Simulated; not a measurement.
Geometry relaxation of GeSiH$_{8}$

System: GeSiH$_{8}$, SMILES [SiH4].[GeH4].
Method: RKS PBE-D4/def2-SVP.

Figures and captions count atoms from 1; the log counts them from 0 in places.

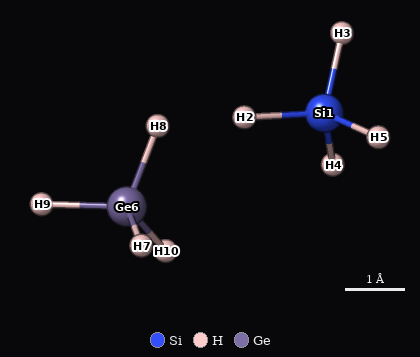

Fig. 1: The input geometry (ball-and-stick view, seen at a tilt; atoms are numbered from 1 in the order of the input). Sticks mark near contacts.

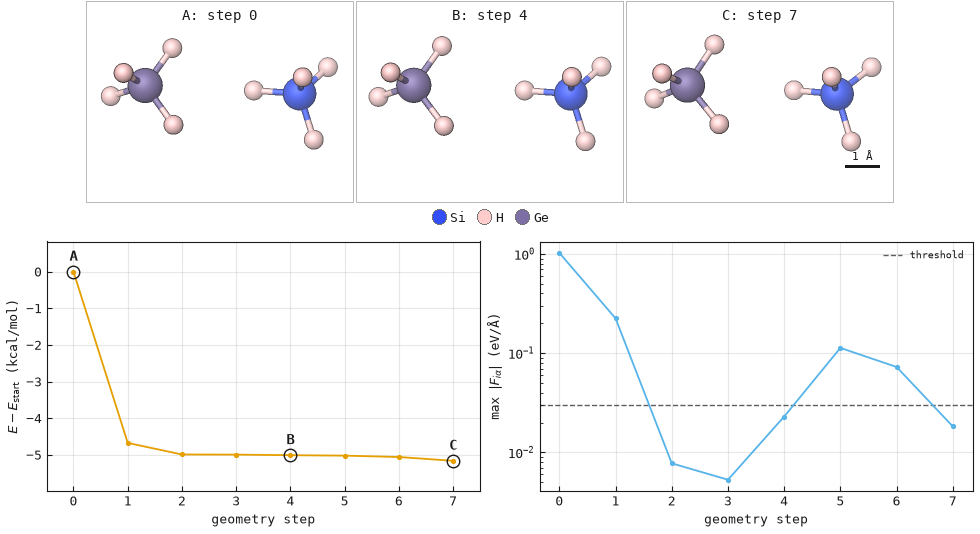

Fig. 2: Frames of the relaxation (ball-and-stick view, seen at a tilt) above the curves, on which the letters mark them (the first geometry is step 0 here and step 1 in the log).

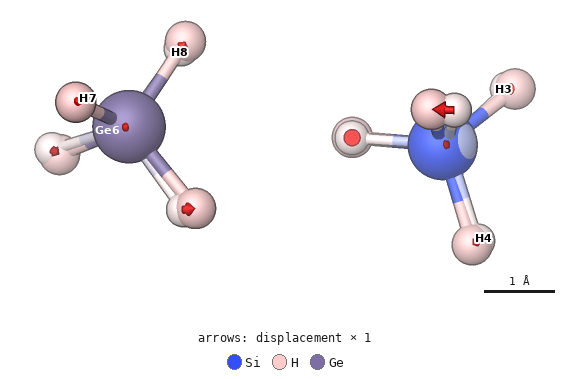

Fig. 3: Start (faint) and end (solid) with the displacements as red arrows, at true length (ball-and-stick view, seen at a tilt). The two geometries are laid on each other by the best rigid fit. H5 moves most after the best rigid fit: 0.33 Å. By element the largest moves are H 0.33 Å, Si 0.09 Å, Ge 0.09 Å. Among the contacts that change: Ge6–H10 1.482 → 1.547 Å, Si1–H2 1.463 → 1.502 Å. After 7 geometry steps the energy has fallen by 5.16 kcal/mol. The largest force component goes from 1 to 0.018 eV/Å. (Atoms are counted from 1 in the order of the input.)

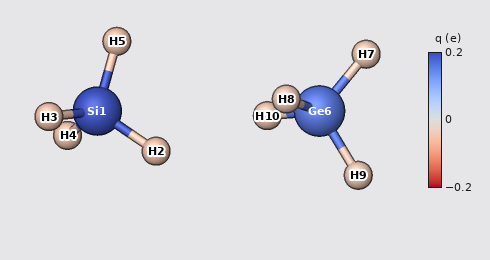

Fig. 4: Mulliken charges, as the colour of each atom (ball-and-stick view, seen on its broad side; atoms are numbered from 1 in the order of the input; Mulliken charges depend strongly on the basis). By element: Si +0.19, H −0.05 to −0.04 and Ge +0.16 e.

The input and output of the run follow.

### The input
```yaml
crystal:
  periodic: [false, false, false]
  atoms:
    - {symbol: Si, position_ang: [-0.062400, 0.004500, -2.363200]}
    - {symbol: H, position_ang: [-0.645600, 0.185600, -1.033600]}
    - {symbol: H, position_ang: [-0.599800, 1.012800, -3.272100]}
    - {symbol: H, position_ang: [-0.396500, -1.327000, -2.862400]}
    - {symbol: H, position_ang: [1.389300, 0.144100, -2.285500]}
    - {symbol: Ge, position_ang: [0.062900, -0.004300, 2.358200]}
    - {symbol: H, position_ang: [1.307200, 0.034900, 3.165500]}
    - {symbol: H, position_ang: [-0.034300, 1.230000, 1.543400]}
    - {symbol: H, position_ang: [-1.103300, -0.084800, 3.272700]}
    - {symbol: H, position_ang: [0.082500, -1.195800, 1.477000]}
basis:
  gaussian: {orbitals: def2-SVP}
hamiltonian: {xc: pbe, dispersion: d4}
relax: {f_tol: 0.03, max_steps: 250}
```

Command:
```bash
dft run in.yaml --threads 4 --pin off --events-out ev --progress --plain --max-ram 9574MiB
```

### Log
```
Functional definition: PBE
  name "PBE"
  cite "Perdew, Burke & Ernzerhof, Phys. Rev. Lett. 77, 3865 (1996) doi:10.1103/PhysRevLett.77.3865"
  parent pbe
  parameter kappa = 0.804
  parameter beta = 0.06672455060314922
  exchange = pbe_x(kappa = kappa, mu = beta*pi^2/3)
  correlation = pbe_c(beta = beta)
1011 factors; their error is unknown
mean field evaluation 1: about -64500.5455 eV, gradient 2.5e1 eV
mean field evaluation 2: about -64501.5003 eV, gradient 2.1e1 eV
mean field evaluation 4: about -64501.9728 eV, gradient 4.7e-1 eV
mean field evaluation 8: about -64501.9070 eV, gradient 5.3e-3 eV
mean field -64501.90700676 eV, -2370.4013615357 hartree, gradient 1.3e-5 eV, S^2 0.000000; 0 other end points of the search recorded, 0 dependent functions left out
the calculation of the forces begins
reference -64501.90704974 eV, -2370.4013631149 hartree; 27, 27 occupied and 63, 63 virtual orbitals, 1011 factors
relax step   1: F+E_penalty+E_count = -64502.02197813 eV  Δ(F+E_penalty+E_count) = +0.000e0 eV  max|allowed force component| = 1.027e0 eV/Å  Δτ_max = 0.0000 Å  (21 SCF iters, accepted)
these checks for a lower state are left out or cut short: starts, cluster_reference, orbital_swaps, neighbouring_geometries, increment
1011 factors; their error is unknown
mean field evaluation 16: about -64502.1102 eV, gradient 9.5e-2 eV
mean field -64502.11021270 eV, -2370.4088292160 hartree, gradient 4.3e-6 eV, S^2 0.000000; 0 other end points of the search recorded, 0 dependent functions left out
the calculation of the forces begins
reference -64502.11025595 eV, -2370.4088308054 hartree; 27, 27 occupied and 63, 63 virtual orbitals, 1011 factors
relax step   2: F+E_penalty+E_count = -64502.22460906 eV  Δ(F+E_penalty+E_count) = -2.026e-1 eV  max|allowed force component| = 2.243e-1 eV/Å  Δτ_max = 0.0606 Å  (24 SCF iters, accepted)
these checks for a lower state are left out or cut short: starts, cluster_reference, orbital_swaps, neighbouring_geometries, increment
1011 factors; their error is unknown
mean field -64502.12472505 eV, -2370.4093625353 hartree, gradient 4.6e-6 eV, S^2 0.000000; 0 other end points of the search recorded, 0 dependent functions left out
the calculation of the forces begins
reference -64502.12476851 eV, -2370.4093641324 hartree; 27, 27 occupied and 63, 63 virtual orbitals, 1011 factors
relax step   3: F+E_penalty+E_count = -64502.23830138 eV  Δ(F+E_penalty+E_count) = -1.369e-2 eV  max|allowed force component| = 7.756e-3 eV/Å  Δτ_max = 0.0304 Å  (24 SCF iters, accepted)
these checks for a lower state are left out or cut short: starts, cluster_reference, orbital_swaps, neighbouring_geometries, increment
1011 factors; their error is unknown
mean field evaluation 32: about -64502.1251 eV, gradient 1.3e-5 eV
mean field -64502.12514113 eV, -2370.4093778257 hartree, gradient 1.3e-5 eV, S^2 0.000000; 0 other end points of the search recorded, 0 dependent functions left out
the calculation of the forces begins
reference -64502.12518463 eV, -2370.4093794244 hartree; 27, 27 occupied and 63, 63 virtual orbitals, 1011 factors
relax step   4: F+E_penalty+E_count = -64502.23845224 eV  Δ(F+E_penalty+E_count) = -1.509e-4 eV  max|allowed force component| = 5.298e-3 eV/Å  Δτ_max = 0.0107 Å  (19 SCF iters, accepted)
these checks for a lower state are left out or cut short: starts, cluster_reference, orbital_swaps, neighbouring_geometries, increment
1011 factors; their error is unknown
mean field -64502.12639303 eV, -2370.4094238322 hartree, gradient 4.9e-6 eV, S^2 0.000000; 0 other end points of the search recorded, 0 dependent functions left out
the calculation of the forces begins
reference -64502.12643661 eV, -2370.4094254338 hartree; 27, 27 occupied and 63, 63 virtual orbitals, 1011 factors
relax step   5: F+E_penalty+E_count = -64502.23915048 eV  Δ(F+E_penalty+E_count) = -6.982e-4 eV  max|allowed force component| = 2.299e-2 eV/Å  Δτ_max = 0.0610 Å  (24 SCF iters, accepted)
these checks for a lower state are left out or cut short: starts, cluster_reference, orbital_swaps, neighbouring_geometries, increment
1011 factors; their error is unknown
mean field -64502.12691966 eV, -2370.4094431854 hartree, gradient 7.6e-6 eV, S^2 0.000000; 0 other end points of the search recorded, 0 dependent functions left out
the calculation of the forces begins
reference -64502.12696316 eV, -2370.4094447840 hartree; 27, 27 occupied and 63, 63 virtual orbitals, 1011 factors
relax step   6: F+E_penalty+E_count = -64502.23966888 eV  Δ(F+E_penalty+E_count) = -5.184e-4 eV  max|allowed force component| = 1.130e-1 eV/Å  Δτ_max = 0.1368 Å  (23 SCF iters, accepted)
these checks for a lower state are left out or cut short: starts, cluster_reference, orbital_swaps, neighbouring_geometries, increment
1011 factors; their error is unknown
mean field -64502.12755460 eV, -2370.4094665193 hartree, gradient 4.8e-6 eV, S^2 0.000000; 0 other end points of the search recorded, 0 dependent functions left out
the calculation of the forces begins
reference -64502.12759797 eV, -2370.4094681131 hartree; 27, 27 occupied and 63, 63 virtual orbitals, 1011 factors
relax step   7: F+E_penalty+E_count = -64502.24127895 eV  Δ(F+E_penalty+E_count) = -1.610e-3 eV  max|allowed force component| = 7.257e-2 eV/Å  Δτ_max = 0.0284 Å  (26 SCF iters, accepted)
these checks for a lower state are left out or cut short: starts, cluster_reference, orbital_swaps, neighbouring_geometries, increment
1011 factors; their error is unknown
mean field -64502.12751989 eV, -2370.4094652438 hartree, gradient 5.8e-6 eV, S^2 0.000000; 0 other end points of the search recorded, 0 dependent functions left out
the calculation of the forces begins
reference -64502.12756254 eV, -2370.4094668109 hartree; 27, 27 occupied and 63, 63 virtual orbitals, 1011 factors
relax step   8: F+E_penalty+E_count = -64502.24581051 eV  Δ(F+E_penalty+E_count) = -4.532e-3 eV  max|allowed force component| = 1.825e-2 eV/Å  Δτ_max = 0.1646 Å  (23 SCF iters, accepted)
1011 factors; their error is unknown
mean field evaluation 64: about -64500.9360 eV, gradient 2.4e1 eV
mean field -64502.12751989 eV, -2370.4094652438 hartree, gradient 5.8e-6 eV, S^2 0.000000; 1 other end points of the search recorded, 0 dependent functions left out
the calculation of the forces begins
reference -64502.12756254 eV, -2370.4094668109 hartree; 27, 27 occupied and 63, 63 virtual orbitals, 1011 factors
Total energy: -64502.24585315 eV, -2370.4138139107 hartree
Atom 0 at    -0.122508     0.005609    -2.295212 Å, force    -0.005930     0.006610     0.008408 eV/Å
Atom 1 at    -0.953709     0.271485    -1.073193 Å, force    -0.007940     0.005568     0.002995 eV/Å
Atom 2 at    -0.488860     0.988377    -3.370791 Å, force    -0.000317     0.004316    -0.012573 eV/Å
Atom 3 at    -0.382283    -1.391027    -2.782178 Å, force    -0.002435    -0.018251    -0.006449 eV/Å
Atom 4 at     1.333536     0.154587    -1.956880 Å, force     0.007236     0.002570     0.015672 eV/Å
Atom 5 at     0.122845    -0.005437     2.295940 Å, force     0.001907     0.003991    -0.009629 eV/Å
Atom 6 at     1.366417    -0.000865     3.216362 Å, force     0.011677    -0.003155     0.016781 eV/Å
Atom 7 at     0.070389     1.316690     1.494729 Å, force     0.001150     0.010290    -0.008688 eV/Å
Atom 8 at    -1.157091    -0.139651     3.154853 Å, force    -0.010998    -0.001242     0.009627 eV/Å
Atom 9 at     0.211264    -1.199767     1.316370 Å, force     0.005650    -0.010698    -0.016143 eV/Å
Dipole moment:    -0.000840     0.001785     0.000846 e Å
```

### Trajectory as extended XYZ (Å, eV, eV/Å), 8 frames, from step=1 to step=8
```
10
Properties=species:S:1:pos:R:3:forces:R:3 step=1 energy=-64502.02198
Si   -0.0624    0.0045   -2.3632   -0.0340  -0.0089   0.0583
H    -0.6456    0.1856   -1.0336   -0.2951   0.0976   0.6681
H    -0.5998    1.0128   -3.2721   -0.3016   0.5702  -0.5126
H    -0.3965   -1.3270   -2.8624   -0.1831  -0.7381  -0.2756
H     1.3893    0.1441   -2.2855    0.8073   0.0794   0.0561
Ge    0.0629   -0.0043    2.3582   -0.0021   0.0080   0.0604
H     1.3072    0.0349    3.1655    1.0270   0.0290   0.6527
H    -0.0343    1.2300    1.5434   -0.0797   1.0108  -0.6904
H    -1.1033   -0.0848    3.2727   -0.9562  -0.0683   0.7320
H     0.0825   -1.1958    1.4770    0.0175  -0.9796  -0.7490
10
Properties=species:S:1:pos:R:3:forces:R:3 step=2 energy=-64502.22461
Si   -0.0646    0.0039   -2.3757   -0.0118  -0.0015   0.0229
H    -0.6621    0.1916   -1.0231   -0.0874   0.0271   0.1782
H    -0.6097    1.0334   -3.3051   -0.0796   0.1546  -0.1466
H    -0.4032   -1.3557   -2.8842   -0.0491  -0.2014  -0.0771
H     1.4164    0.1471   -2.2877    0.2212   0.0215   0.0165
Ge    0.0648   -0.0039    2.3748    0.0001   0.0022   0.0183
H     1.3528    0.0350    3.2055    0.2146   0.0058   0.1413
H    -0.0351    1.2673    1.5262   -0.0152   0.2243  -0.1458
H    -1.1451   -0.0888    3.3127   -0.1990  -0.0151   0.1548
H     0.0858   -1.2299    1.4566    0.0062  -0.2174  -0.1627
10
Properties=species:S:1:pos:R:3:forces:R:3 step=3 energy=-64502.23830
Si   -0.0673    0.0040   -2.3918   -0.0006   0.0001   0.0006
H    -0.6768    0.1953   -1.0329   -0.0078   0.0023   0.0024
H    -0.6111    1.0403   -3.3341    0.0001   0.0030  -0.0077
H    -0.4056   -1.3671   -2.9047   -0.0009  -0.0059  -0.0024
H     1.4254    0.1483   -2.2957    0.0033   0.0006   0.0050
Ge    0.0672   -0.0040    2.3916    0.0006  -0.0004  -0.0023
H     1.3658    0.0344    3.2330    0.0072  -0.0007   0.0065
H    -0.0321    1.2814    1.5360    0.0015   0.0054  -0.0021
H    -1.1560   -0.0910    3.3360   -0.0059  -0.0015   0.0041
H     0.0904   -1.2416    1.4625    0.0024  -0.0030  -0.0042
10
Properties=species:S:1:pos:R:3:forces:R:3 step=4 energy=-64502.23845
Si   -0.0689    0.0041   -2.3965   -0.0003   0.0001  -0.0004
H    -0.6844    0.1972   -1.0401   -0.0053   0.0014  -0.0029
H    -0.6086    1.0394   -3.3430    0.0027  -0.0021  -0.0020
H    -0.4052   -1.3680   -2.9095    0.0008   0.0009   0.0008
H     1.4237    0.1485   -2.2941   -0.0034  -0.0002   0.0044
Ge    0.0688   -0.0040    2.3964    0.0010  -0.0001  -0.0005
H     1.3667    0.0336    3.2401   -0.0015  -0.0007   0.0004
H    -0.0294    1.2824    1.5415    0.0020  -0.0006   0.0025
H    -1.1561   -0.0921    3.3395    0.0019  -0.0009  -0.0024
H     0.0935   -1.2410    1.4658    0.0021   0.0022   0.0003
10
Properties=species:S:1:pos:R:3:forces:R:3 step=5 energy=-64502.23915
Si   -0.0796    0.0046   -2.4048   -0.0002   0.0063   0.0041
H    -0.7367    0.2107   -1.0684    0.0061  -0.0016  -0.0213
H    -0.5897    1.0317   -3.3781    0.0096  -0.0144   0.0131
H    -0.4015   -1.3724   -2.9159    0.0028   0.0107   0.0067
H     1.4106    0.1487   -2.2587   -0.0230  -0.0010   0.0037
Ge    0.0795   -0.0045    2.4043    0.0013   0.0013   0.0065
H     1.3691    0.0282    3.2624   -0.0130  -0.0017  -0.0091
H    -0.0110    1.2893    1.5583    0.0022  -0.0121   0.0049
H    -1.1552   -0.1003    3.3353    0.0121   0.0001  -0.0121
H     0.1144   -1.2359    1.4656    0.0021   0.0125   0.0036
10
Properties=species:S:1:pos:R:3:forces:R:3 step=6 energy=-64502.23967
Si   -0.1054    0.0049   -2.3996    0.0116   0.0620   0.0476
H    -0.8612    0.2440   -1.1144    0.0589  -0.0197  -0.1118
H    -0.5411    1.0119   -3.4356    0.0342  -0.0641   0.0753
H    -0.3924   -1.3835   -2.9036    0.0046   0.0284   0.0197
H     1.3754    0.1502   -2.1452   -0.1130  -0.0065  -0.0152
Ge    0.1049   -0.0049    2.4008    0.0011  -0.0051  -0.0053
H     1.3735    0.0129    3.2929   -0.0357   0.0006  -0.0254
H     0.0339    1.3015    1.5710    0.0023  -0.0138   0.0229
H    -1.1550   -0.1207    3.2978    0.0358   0.0033  -0.0298
H     0.1673   -1.2162    1.4358    0.0003   0.0150   0.0221
10
Properties=species:S:1:pos:R:3:forces:R:3 step=7 energy=-64502.24128
Si   -0.1068    0.0044   -2.3807    0.0052   0.0486   0.0344
H    -0.8713    0.2471   -1.1048    0.0377  -0.0126  -0.0686
H    -0.5335    1.0093   -3.4192    0.0203  -0.0444   0.0437
H    -0.3915   -1.3848   -2.8811    0.0047   0.0166   0.0097
H     1.3699    0.1516   -2.1174   -0.0726  -0.0081  -0.0054
Ge    0.1069   -0.0054    2.3779   -0.0003   0.0010   0.0220
H     1.3703    0.0122    3.2752   -0.0142  -0.0031  -0.0154
H     0.0374    1.3078    1.5600    0.0029  -0.0216  -0.0030
H    -1.1532   -0.1226    3.2723    0.0141  -0.0004  -0.0179
H     0.1718   -1.2196    1.4178    0.0022   0.0240   0.0003
10
Properties=species:S:1:pos:R:3:forces:R:3 step=8 energy=-64502.24581
Si   -0.1225    0.0056   -2.2952   -0.0059   0.0066   0.0084
H    -0.9537    0.2715   -1.0732   -0.0079   0.0056   0.0030
H    -0.4889    0.9884   -3.3708   -0.0003   0.0043  -0.0126
H    -0.3823   -1.3910   -2.7822   -0.0024  -0.0183  -0.0064
H     1.3335    0.1546   -1.9569    0.0072   0.0026   0.0157
Ge    0.1228   -0.0054    2.2959    0.0019   0.0040  -0.0096
H     1.3664   -0.0009    3.2164    0.0117  -0.0032   0.0168
H     0.0704    1.3167    1.4947    0.0011   0.0103  -0.0087
H    -1.1571   -0.1397    3.1549   -0.0110  -0.0012   0.0096
H     0.2113   -1.1998    1.3164    0.0056  -0.0107  -0.0161
```

### Results in brief

| quantity | value |
| --- | --- |
| outcome | converged |
| total energy | −64502.2459 eV |
| mean-field energy | −64502.1276 eV |
| dispersion energy | −0.1183 eV |
| SCF solution under orbital rotations | stable |
| largest force (length of the vector) at the end | 0.021 eV/Å |
| dipole moment | 0.01 D |
| hardware | 4 threads of Arm Neoverse V2, 23 GiB of memory available, shared host |
| wall time | 4.7 s (CPU time 17 s) |
| peak memory | 0.13 GiB |
